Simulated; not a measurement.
**Preparing AlClO (Pmmn) as a host crystal**

Aim: the runs on the perfect crystal AlClO (Pmmn) that a defect calculation needs first.

Main program and level: unnamed code; plane-wave PAW DFT, PBEsol; single point of the host's primitive cell on a dense mesh, in the first sound run; inputs show where later runs differ.

### Step 1. Starting point

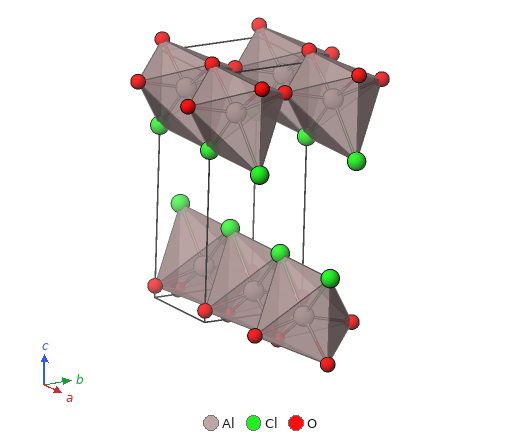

The cell as given, slightly off an axis (aluminium light grey, chlorine green, oxygen red). 2×1×1 cells are drawn. Some periodic images of atoms are drawn too.

### Step 2. Primitive cell on a dense mesh

A dense mesh gives the host's converged energy, against which the supercell's sampling is tested.

File dense/input.yaml:

```yaml
crystal:
  lattice:
    - [3.1388512231, 0.0, 0.0]
    - [0.0, 3.6378670591, 0.0]
    - [0.0, 0.0, 8.2874769945]
  atoms:
    - { symbol: Al, position: [0.5, 0.0, 0.9007079656] }
    - { symbol: Al, position: [0.0, 0.5, 0.0992920344] }
    - { symbol: Cl, position: [0.0, 0.0, 0.6983615182] }
    - { symbol: Cl, position: [0.5, 0.5, 0.3016384818] }
    - { symbol: O, position: [0.5, 0.5, 0.9532312664] }
    - { symbol: O, position: [0.0, 0.0, 0.0467687336] }
basis:
  ecutwfc: 420
  xc_grid: 2
hamiltonian:
  xc: pbesol
kpoints:
  mp_grid: { grid: [9, 8, 4] }
scf:
  occupations: { method: fermi_dirac, width: 0.01 }
  max_iter: 80
```

Started as:

```sh
$ dft run input.yaml --threads 4 --pin off --max-ram 7536MiB --backend cpu --events-out ev --progress --plain --runs-dir out
```

Numbers of over 12 decimals in the logs are rounded to 6 here.

What it wrote:

```text
Engine: dft, x86_64-unknown-linux-gnu
Pseudopotentials: kind: paw
Pseudopotential: Al, paw, valence charge 3, recommended cutoff 420 eV (normal), Al.paw
Pseudopotential: Cl, paw, valence charge 7, recommended cutoff 420 eV (normal), Cl.paw
Pseudopotential: O, paw, valence charge 6, recommended cutoff 420 eV (normal), O.paw
Functional definition: PBEsol
  exchange = pbesol_x
  correlation = pbesol_c
Crystal: 6 atoms, lattice volume = 94.632 Å³
Basis set: ecut = 420 eV, 1805 PW (Γ), exchange–correlation on 48×50×120 points (8 copies of the dense FFT grid, shifted against one another)
Bands: 22, of which v1, the nominal top of the filled ones, is band 16 counted from 1 (15 counted from 0)
Symmetry: 8 space group operations
Space group: Pmmn (ITA 59), of the structure as read, at distance tolerance 4.6e-5 Å
k-points: 75 of 288
Non-local potential: Al, projectors of the file, l = 0: 2, l = 1: 2, l = 2: 1
Non-local potential: Cl, projectors of the file, l = 0: 2, l = 1: 2, l = 2: 2
Non-local potential: O, projectors of the file, l = 0: 2, l = 1: 2, l = 2: 1
PAW form: soft (Blöchl's): semilocal exchange-correlation on the pseudo side does not see the compensation charge
PAW frozen core: Al, regenerated for the run's functional, and the local potential with it (the file was generated under x = pbe(κ = 0.804, μ = 0.219515), c = pbe(β = 0.066725))
PAW frozen core: Cl, regenerated for the run's functional, and the local potential with it (the file was generated under x = pbe(κ = 0.804, μ = 0.219515), c = pbe(β = 0.066725))
PAW frozen core: O, regenerated for the run's functional, and the local potential with it (the file was generated under x = pbe(κ = 0.804, μ = 0.219515), c = pbe(β = 0.066725))
PAW one-centre angular grid: Al, 110 points (default); XC on 64 Gauss nodes
PAW one-centre angular grid: Cl, 110 points (default); XC on 64 Gauss nodes
PAW one-centre angular grid: O, 110 points (default); XC on 64 Gauss nodes
Initial density: superposition of atomic densities (neutral atoms: chi_scale 0, normalization atom), corrected by the library's trained network
Initial wavefunctions: pseudopotential atomic-orbital guess
Functional: x = pbesol(κ = 0.804, μ = 0.123457), c = pbesol(β = 0.046)
SCF iter   1: F=—  HF=-4301.719943 eV  |F-HF|=—  |Δ(HF+E_count)|=         —  Δρ=9.32e-3  dr2=7.02e-2  ethr=1.77e-3  ⟨swp⟩=7.5  Hψ=9983  notcnv=0
preconditioner: auto → Resta (q_TF=auto, 2.277 Å⁻¹)  ε∞=3.2  [insulator: Δε(μ)=5.620 eV  Ē_g=14.453 eV  σ=0.010 eV  W_gap=1.00  n_scr=18 (ndim 8)  ℏωp=21.6 eV  f_vac=0.109  D(μ)=0.00/eV (n_scr^D=0)  ε∞_Penn≈3.2]
SCF iter   2: F=—  HF=-4301.699980 eV  |F-HF|=—  |Δ(HF+E_count)|=   2.00e-2  Δρ=2.19e-3  dr2=4.06e-3  ethr=2.20e-4  ⟨swp⟩=2.1  Hψ=3640  notcnv=0  defer=124
SCF iter   3: F=—  HF=-4301.699458 eV  |F-HF|=—  |Δ(HF+E_count)|=   5.21e-4  Δρ=9.04e-4  dr2=5.71e-4  ethr=1.27e-5  ⟨swp⟩=2.7  Hψ=2739  notcnv=0  defer=49
automatic band count: iteration 3 solves 21 bands in place of 22: the levels show a gap, and the empty bands left out lie too high to hold charge; the band table lists the bands solved (type scf.n_extra_bands for more)
SCF iter   4: F=—  HF=-4301.699518 eV  |F-HF|=—  |Δ(HF+E_count)|=   5.97e-5  Δρ=2.88e-4  dr2=4.76e-5  ethr=1.78e-6  ⟨swp⟩=2.7  Hψ=2657  notcnv=0  defer=49
SCF iter   5: F=—  HF=-4301.699545 eV  |F-HF|=—  |Δ(HF+E_count)|=   2.70e-5  Δρ=3.41e-5  dr2=1.13e-6  ethr=1.49e-7  ⟨swp⟩=2.5  Hψ=2761  notcnv=0  defer=49
SCF iter   6: F=-4301.699547 eV  HF=-4301.699547 eV  |F-HF|=5.63e-8  |Δ(HF+E_count)|=   2.09e-6  Δρ=7.69e-6  dr2=9.32e-8  ethr=3.13e-10  ⟨swp⟩=3.0  Hψ=4117  notcnv=0
SCF 1 converged in 6 iterations: F = -4301.699547 eV  dr2 = 9.32e-8
  greatest PAW one-centre occupation: 0.907 electrons in one spin orbital (limit 2), on the Cl atom at site 3 (counted from 0), in its partial waves of l = 0
SCF converged after 6 iterations
Free energy (F): -4301.699547 eV
Harris-Foulkes:  -4301.699547 eV  (|F-HF|=5.63e-8)
Internal energy: -4301.699547 eV  (E = F + TS)
E sigma→0 (E₀):  -4301.699547 eV
Fermi energy:    5.913495 eV
--- Per-component energies (eV) ---
  E_band       = -86.879471
  E_kinetic    = 731.724629
  E_local      = -1992.559499  (includes V_loc(G=0)·N_el)
  E_nonlocal   = 172.546487
  E_hartree    = 784.589114
  E_xc         = -440.557666
  E_vxc        = -493.630333  (∫ρ·V_xc dr)
  E_paw        = -2498.516714  (= ΣΔE_a)
  E_vpaw       = -74.147891  (= ΣTr[D̂ρ^β])
  E_aug_tail   = 0.005165  (compensation charges beyond the density's cutoff)
  E_ewald      = -1059.196780
  E_core_change = 0.265718  (= ΣΔE_core)
  E_smearing   = -0.000000  (= −TS)
  E_closure    = -0.000000  (closes the sum)
  Σ components = -4301.699547   (vs F -4301.699547, Δ=0.00e0)
```

Run time: 1.3 s. Hardware: 4 threads of Intel Xeon Platinum 8375C at 2.90GHz (Ice Lake), shared host; peak memory 0.67 GiB.

In the SCF lines HF is the Harris–Foulkes energy and dr2 the Hartree energy of the density residual, in eV; the loop may stop once dr2 is under the threshold and the program's other checks hold. Hψ counts applications of the Hamiltonian.

### Step 3. Self-consistent run

This step: plane-wave PAW DFT, PBEsol; single point of the defect-free supercell, a test of its k-points.

System of this step: AlClO (Pmmn). The cell holds 48 atoms: 16 Al, 16 Cl and 16 O. Its edges and angles: a = 9.610 Å, b = 9.610 Å, c = 8.287 Å, α = 90.0°, β = 90.0°, γ = 81.6°.

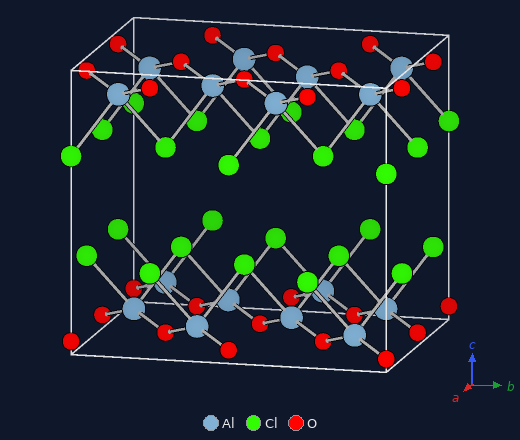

The cell of this step (aluminium light blue, chlorine green, oxygen red). Bonds to atoms that aren't drawn are left out. Some periodic images of atoms are drawn too.

File pristine.sampling/input.yaml:

```yaml
crystal:
  lattice:
    - [6.2777024463, 7.2757341181, 0.0]
    - [-6.2777024463, 7.2757341181, 0.0]
    - [0.0, 0.0, 8.2874769945]
  atoms:
    - { symbol: Al, position: [0.125, 0.375, 0.9007079656] }
    - { symbol: Al, position: [0.375, 0.125, 0.9007079656] }
    - { symbol: Al, position: [0.125, 0.125, 0.0992920344] }
    - { symbol: Al, position: [0.375, 0.375, 0.0992920344] }
    - { symbol: Cl, position: [0.0, 0.0, 0.6983615182] }
    - { symbol: Cl, position: [0.25, 0.25, 0.6983615182] }
    - { symbol: Cl, position: [0.0, 0.25, 0.3016384818] }
    - { symbol: Cl, position: [0.25, 0.0, 0.3016384818] }
    - { symbol: O, position: [0.0, 0.25, 0.9532312664] }
    - { symbol: O, position: [0.25, 0.0, 0.9532312664] }
    - { symbol: O, position: [0.0, 0.0, 0.0467687336] }
    - { symbol: O, position: [0.25, 0.25, 0.0467687336] }
    - { symbol: Al, position: [0.125, 0.875, 0.9007079656] }
    - { symbol: Al, position: [0.375, 0.625, 0.9007079656] }
    - { symbol: Al, position: [0.125, 0.625, 0.0992920344] }
    - { symbol: Al, position: [0.375, 0.875, 0.0992920344] }
    - { symbol: Cl, position: [0.0, 0.5, 0.6983615182] }
    - { symbol: Cl, position: [0.25, 0.75, 0.6983615182] }
    - { symbol: Cl, position: [0.0, 0.75, 0.3016384818] }
    - { symbol: Cl, position: [0.25, 0.5, 0.3016384818] }
    - { symbol: O, position: [0.0, 0.75, 0.9532312664] }
    - { symbol: O, position: [0.25, 0.5, 0.9532312664] }
    - { symbol: O, position: [0.0, 0.5, 0.0467687336] }
    - { symbol: O, position: [0.25, 0.75, 0.0467687336] }
    - { symbol: Al, position: [0.625, 0.375, 0.9007079656] }
    - { symbol: Al, position: [0.875, 0.125, 0.9007079656] }
    - { symbol: Al, position: [0.625, 0.125, 0.0992920344] }
    - { symbol: Al, position: [0.875, 0.375, 0.0992920344] }
    - { symbol: Cl, position: [0.5, 0.0, 0.6983615182] }
    - { symbol: Cl, position: [0.75, 0.25, 0.6983615182] }
    - { symbol: Cl, position: [0.5, 0.25, 0.3016384818] }
    - { symbol: Cl, position: [0.75, 0.0, 0.3016384818] }
    - { symbol: O, position: [0.5, 0.25, 0.9532312664] }
    - { symbol: O, position: [0.75, 0.0, 0.9532312664] }
    - { symbol: O, position: [0.5, 0.0, 0.0467687336] }
    - { symbol: O, position: [0.75, 0.25, 0.0467687336] }
    - { symbol: Al, position: [0.625, 0.875, 0.9007079656] }
    - { symbol: Al, position: [0.875, 0.625, 0.9007079656] }
    - { symbol: Al, position: [0.625, 0.625, 0.0992920344] }
    - { symbol: Al, position: [0.875, 0.875, 0.0992920344] }
    - { symbol: Cl, position: [0.5, 0.5, 0.6983615182] }
    - { symbol: Cl, position: [0.75, 0.75, 0.6983615182] }
    - { symbol: Cl, position: [0.5, 0.75, 0.3016384818] }
    - { symbol: Cl, position: [0.75, 0.5, 0.3016384818] }
    - { symbol: O, position: [0.5, 0.75, 0.9532312664] }
    - { symbol: O, position: [0.75, 0.5, 0.9532312664] }
    - { symbol: O, position: [0.5, 0.5, 0.0467687336] }
    - { symbol: O, position: [0.75, 0.75, 0.0467687336] }
basis:
  ecutwfc: 420
  xc_grid: 2
hamiltonian:
  xc: pbesol
kpoints:
  mp_grid: { grid: [1, 1, 1] }
scf:
  occupations: { method: fermi_dirac, width: 0.01 }
  max_iter: 80
```

What it wrote:

```text
[...]
Crystal: 48 atoms, lattice volume = 757.059 Å³
Basis set: ecut = 420 eV, 14763 PW (Γ), exchange–correlation on 144×144×120 points (8 copies of the dense FFT grid, shifted against one another)
Bands: 176, of which v1, the nominal top of the filled ones, is band 128 counted from 1 (127 counted from 0)
Symmetry: 64 space group operations
[...]
k-points: 1
[...]
SCF iter   1: F=—  HF=-34413.577688 eV  |F-HF|=—  |Δ(HF+E_count)|=         —  Δρ=9.26e-3  dr2=5.46e-1  ethr=1.77e-3  ⟨swp⟩=8.0  Hψ=907  notcnv=0  defer=7
[...]
SCF iter   6: F=-34413.416862 eV  HF=-34413.416862 eV  |F-HF|=7.13e-7  |Δ(HF+E_count)|=   1.22e-5  Δρ=9.44e-6  dr2=6.79e-7  ethr=2.96e-10  ⟨swp⟩=3.0  Hψ=401  notcnv=0
SCF 1 converged in 6 iterations: F = -34413.416862 eV  dr2 = 6.79e-7
[...]
SCF converged after 6 iterations
Free energy (F): -34413.416862 eV
[...]
Internal energy: -34413.416862 eV  (E = F + TS)
E sigma→0 (E₀):  -34413.416862 eV
Fermi energy:    5.906223 eV
[...]
```

The job ended after 1.4 s (4 threads; peak memory 0.99 GiB; 4.8 s of CPU time).

This step gave:

| Item | Value |
| --- | --- |
| energy over dense mesh | 0.003740 eV/atom |

### Step 4. Defect free supercell relaxed from its symmetric sites

This cell, the one that will hold the defects, is built from the relaxed host. Its coarser k-points can move the atoms a little, so it is relaxed from the symmetric sites, as the reference for the test of stability.

This step: plane-wave PAW DFT, PBEsol; relaxation of the defect-free supercell from its symmetric sites.

pristine.symmetric/input.yaml, as its differences from pristine.sampling/input.yaml of step 3:

```diff
@@ -64 +64,12 @@
   max_iter: 80
+output:
+  forces: true
+relax:
+  f_tol: 0.01
+  max_steps: 60
+  escape_saddle: false
+checkpoint:
+  write: "../pristine.symmetric.run"
+  compress: false
+  write_wavefunctions: false
+  write_every: 100000
```

What it wrote:

```text
[... repeated set-up lines and file paths are left out, and long positions are rounded to six places ...]
[...]
Crystal: 48 atoms, lattice volume = 757.059 Å³
Basis set: ecut = 420 eV, 14763 PW (Γ), exchange–correlation on 144×144×120 points (8 copies of the dense FFT grid, shifted against one another)
Bands: 176, of which v1, the nominal top of the filled ones, is band 128 counted from 1 (127 counted from 0)
Symmetry: 64 space group operations
[...]
k-points: 1
[...]
SCF iter   1: F=—  HF=-34413.577691 eV  |F-HF|=—  |Δ(HF+E_count)|=         —  Δρ=9.26e-3  dr2=5.46e-1  ethr=1.77e-3  ⟨swp⟩=8.0  Hψ=907  notcnv=0  defer=7
[...]
SCF iter   6: F=-34413.416862 eV  HF=-34413.416862 eV  |F-HF|=7.00e-7  |Δ(HF+E_count)|=   1.22e-5  Δρ=9.54e-6  dr2=6.92e-7  ethr=9.77e-10  ⟨swp⟩=5.0  Hψ=559  notcnv=0
SCF 1 converged in 6 iterations: F = -34413.416862 eV  dr2 = 6.92e-7
[...]
relax step   1: F+E_penalty+E_count = -34413.41686224 eV  Δ(F+E_penalty+E_count) = +0.000e0 eV  max|allowed force component| = 1.717e-2 eV/Å  Δτ_max = 0.0000 Å  (6 SCF iters, dr2 threshold 2.50e-6 eV, accepted)
[...]
iter 1 solved again at ethr=2.75e-8 eV; its pass at ethr=3.10e-3 eV (dr2=7.04e-5 eV) is discarded
[...]
SCF iter   5: F=-34413.417152 eV  HF=-34413.417152 eV  |F-HF|=1.49e-8  |Δ(HF+E_count)|=   2.06e-8  Δρ=1.45e-6  dr2=1.53e-8  ethr=3.91e-11  ⟨swp⟩=4.0  Hψ=555  notcnv=0
SCF 2 converged in 5 iterations: F = -34413.417152 eV  dr2 = 1.53e-8
relax step   2: F+E_penalty+E_count = -34413.41715167 eV  Δ(F+E_penalty+E_count) = -2.894e-4 eV  max|allowed force component| = 3.774e-3 eV/Å  Δτ_max = 0.0016 Å  (5 SCF iters, accepted)
SCF converged after 5 iterations
Free energy (F): -34413.417152 eV
[...]
Internal energy: -34413.417152 eV  (E = F + TS)
E sigma→0 (E₀):  -34413.417152 eV
Fermi energy:    5.905047 eV
[...]
--- Forces (eV/Å), atoms counted from 1 ---
  atom   1  Al     0.00000000     0.00000000    -0.00237727
  atom   2  Al     0.00000000     0.00000000    -0.00237727
  atom   3  Al    -0.00000000    -0.00000000     0.00237727
  atom   4  Al     0.00000000    -0.00000000     0.00237727
  atom   5  Cl     0.00000000    -0.00000000    -0.00377404
  atom   6  Cl     0.00000000     0.00000000    -0.00377404
  atom   7  Cl     0.00000000    -0.00000000     0.00377404
  atom   8  Cl    -0.00000000     0.00000000     0.00377404
  atom   9  O     -0.00000000     0.00000000     0.00088073
  atom  10  O     -0.00000000     0.00000000     0.00088073
  atom  11  O      0.00000000    -0.00000000    -0.00088073
  atom  12  O      0.00000000     0.00000000    -0.00088073
  atom  13  Al     0.00000000     0.00000000    -0.00237727
  atom  14  Al     0.00000000     0.00000000    -0.00237727
  atom  15  Al    -0.00000000    -0.00000000     0.00237727
  atom  16  Al    -0.00000000    -0.00000000     0.00237727
  atom  17  Cl     0.00000000     0.00000000    -0.00377404
  atom  18  Cl     0.00000000    -0.00000000    -0.00377404
  atom  19  Cl     0.00000000    -0.00000000     0.00377404
  atom  20  Cl    -0.00000000     0.00000000     0.00377404
  atom  21  O      0.00000000    -0.00000000     0.00088073
  atom  22  O      0.00000000    -0.00000000     0.00088073
  atom  23  O      0.00000000    -0.00000000    -0.00088073
  atom  24  O      0.00000000     0.00000000    -0.00088073
  atom  25  Al     0.00000000    -0.00000000    -0.00237727
  atom  26  Al     0.00000000     0.00000000    -0.00237727
  atom  27  Al    -0.00000000    -0.00000000     0.00237727
  atom  28  Al    -0.00000000     0.00000000     0.00237727
  atom  29  Cl     0.00000000     0.00000000    -0.00377404
  atom  30  Cl    -0.00000000     0.00000000    -0.00377404
  atom  31  Cl     0.00000000    -0.00000000     0.00377404
  atom  32  Cl    -0.00000000    -0.00000000     0.00377404
  atom  33  O      0.00000000    -0.00000000     0.00088073
  atom  34  O      0.00000000     0.00000000     0.00088073
  atom  35  O      0.00000000     0.00000000    -0.00088073
  atom  36  O      0.00000000     0.00000000    -0.00088073
  atom  37  Al     0.00000000    -0.00000000    -0.00237727
  atom  38  Al    -0.00000000     0.00000000    -0.00237727
  atom  39  Al    -0.00000000    -0.00000000     0.00237727
  atom  40  Al    -0.00000000    -0.00000000     0.00237727
  atom  41  Cl    -0.00000000     0.00000000    -0.00377404
  atom  42  Cl     0.00000000    -0.00000000    -0.00377404
  atom  43  Cl     0.00000000    -0.00000000     0.00377404
  atom  44  Cl     0.00000000    -0.00000000     0.00377404
  atom  45  O      0.00000000     0.00000000     0.00088073
  atom  46  O      0.00000000     0.00000000     0.00088073
  atom  47  O     -0.00000000    -0.00000000    -0.00088073
  atom  48  O      0.00000000     0.00000000    -0.00088073
  max |Σ_I F_I| component: 1.73e-18 eV/Å
--- Relaxed structure (2 steps of the walk, 2 accepted, 0 SCFs on fresh bases) ---
  F+E_penalty+E_count = -34413.41715167 eV   max|allowed force component| = 3.774e-3 eV/Å
  atoms:
    - { symbol: Al, position: [0.125, 0.375, 0.900641] }
    - { symbol: Al, position: [0.375, 0.125, 0.900641] }
    - { symbol: Al, position: [0.125, 0.125, 0.099359] }
    - { symbol: Al, position: [0.375000, 0.375000, 0.099359] }
    - { symbol: Cl, position: [0, 0, 0.698166] }
    - { symbol: Cl, position: [0.25, 0.25, 0.698166] }
    - { symbol: Cl, position: [0.0, 0.25, 0.301834] }
    - { symbol: Cl, position: [0.25, 0.0, 0.301834] }
    - { symbol: O, position: [0.0, 0.25, 0.953248] }
    - { symbol: O, position: [0.25, 0.0, 0.953248] }
    - { symbol: O, position: [0, 0, 0.046752] }
    - { symbol: O, position: [0.25, 0.25, 0.046752] }
    - { symbol: Al, position: [0.125000, 0.875, 0.900641] }
    - { symbol: Al, position: [0.375, 0.625, 0.900641] }
    - { symbol: Al, position: [0.125000, 0.625, 0.099359] }
    - { symbol: Al, position: [0.375000, 0.875, 0.099359] }
    - { symbol: Cl, position: [0.0, 0.5, 0.698166] }
    - { symbol: Cl, position: [0.25, 0.75, 0.698166] }
    - { symbol: Cl, position: [-5.551115123125783e-17, 0.75, 0.301834] }
    - { symbol: Cl, position: [0.250000, 0.500000, 0.301834] }
    - { symbol: O, position: [-5.551115123125783e-17, 0.75, 0.953248] }
    - { symbol: O, position: [0.250000, 0.500000, 0.953248] }
    - { symbol: O, position: [0.0, 0.5, 0.046752] }
    - { symbol: O, position: [0.25, 0.75, 0.046752] }
    - { symbol: Al, position: [0.625, 0.375, 0.900641] }
    - { symbol: Al, position: [0.875, 0.125000, 0.900641] }
    - { symbol: Al, position: [0.625, 0.125000, 0.099359] }
    - { symbol: Al, position: [0.875, 0.375000, 0.099359] }
    - { symbol: Cl, position: [0.5, 0.0, 0.698166] }
    - { symbol: Cl, position: [0.75, 0.25, 0.698166] }
    - { symbol: Cl, position: [0.500000, 0.250000, 0.301834] }
    - { symbol: Cl, position: [0.75, -5.551115123125783e-17, 0.301834] }
    - { symbol: O, position: [0.500000, 0.250000, 0.953248] }
    - { symbol: O, position: [0.75, -5.551115123125783e-17, 0.953248] }
    - { symbol: O, position: [0.5, 0.0, 0.046752] }
    - { symbol: O, position: [0.75, 0.25, 0.046752] }
    - { symbol: Al, position: [0.625000, 0.875000, 0.900641] }
    - { symbol: Al, position: [0.875000, 0.625000, 0.900641] }
    - { symbol: Al, position: [0.625, 0.625, 0.099359] }
    - { symbol: Al, position: [0.875, 0.875, 0.099359] }
    - { symbol: Cl, position: [0.5, 0.5, 0.698166] }
    - { symbol: Cl, position: [0.750000, 0.750000, 0.698166] }
    - { symbol: Cl, position: [0.5, 0.75, 0.301834] }
    - { symbol: Cl, position: [0.75, 0.5, 0.301834] }
    - { symbol: O, position: [0.5, 0.75, 0.953248] }
    - { symbol: O, position: [0.75, 0.5, 0.953248] }
    - { symbol: O, position: [0.5, 0.5, 0.046752] }
    - { symbol: O, position: [0.750000, 0.750000, 0.046752] }
```

Elapsed: 3 s, on 4 threads; peak memory 1 GiB.

Hardly anything moved in the relaxation; the energy changed by under 0.2 meV an atom.

[end of part 1 of 2]

[Logs are printed without paths, hosts, clocks, repeated set-up lines and the standing remarks that a program may print on its own settings, such as how far it seeks lower states.]

[Hosts, paths, dates, database ids (printed as entryN), source tags and the programs' standing remarks are cut or masked in the printed files.]

[Runs of the host that timed out are not shown.]

[For some hosts the program warned that the k-mesh of the response run may be too coarse for force constants and the static dielectric constant; such warnings are not always shown.]
